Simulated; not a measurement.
# The crystal structure of Y₂Hf₂O₇

Y₂Hf₂O₇ in the cubic space group Fd3̄m, a = 10.407 Å. The picture shows the structure after relaxing cell and atoms with PBEsol.

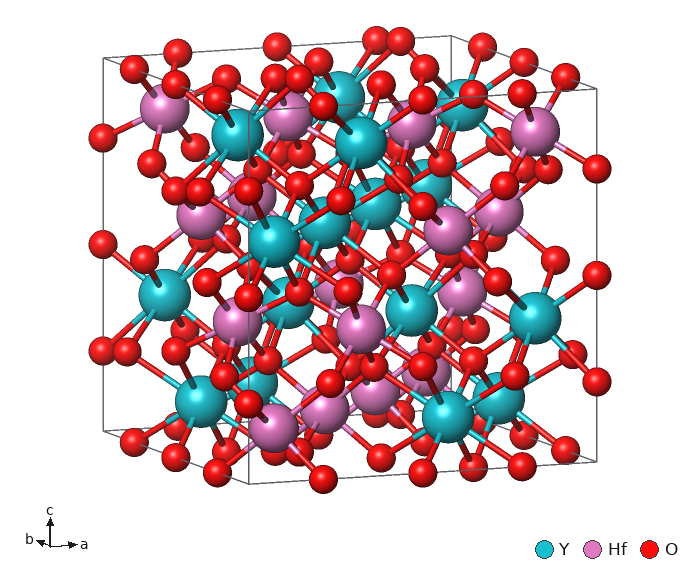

The frame is the conventional cell. Atoms beyond the cell are drawn where they complete the neighbours of those inside.

Around each Y lie eight O, at the corners of a distorted cube, two at 2.25 Å and six at 2.48 Å. Each Hf has six O neighbours, 2.06 Å away, at the corners of a distorted octahedron. The YO₈ cubes share edges with one another. The HfO₆ octahedra share corners with one another. Taken together, the bonds run through the whole crystal in three dimensions.

With 8 formula units in a cell of 1127.2 Å³ the density is 7.62 g/cm³. Whether Y₂Hf₂O₇ takes this structure at room conditions isn't tested here.

Measured cost: 47 s on 4 threads of Arm Neoverse V2, shared host (cell relaxation, PBEsol, Y2Hf2O7, 22 atoms, k-mesh 5×5×5, cutoff 420 eV).
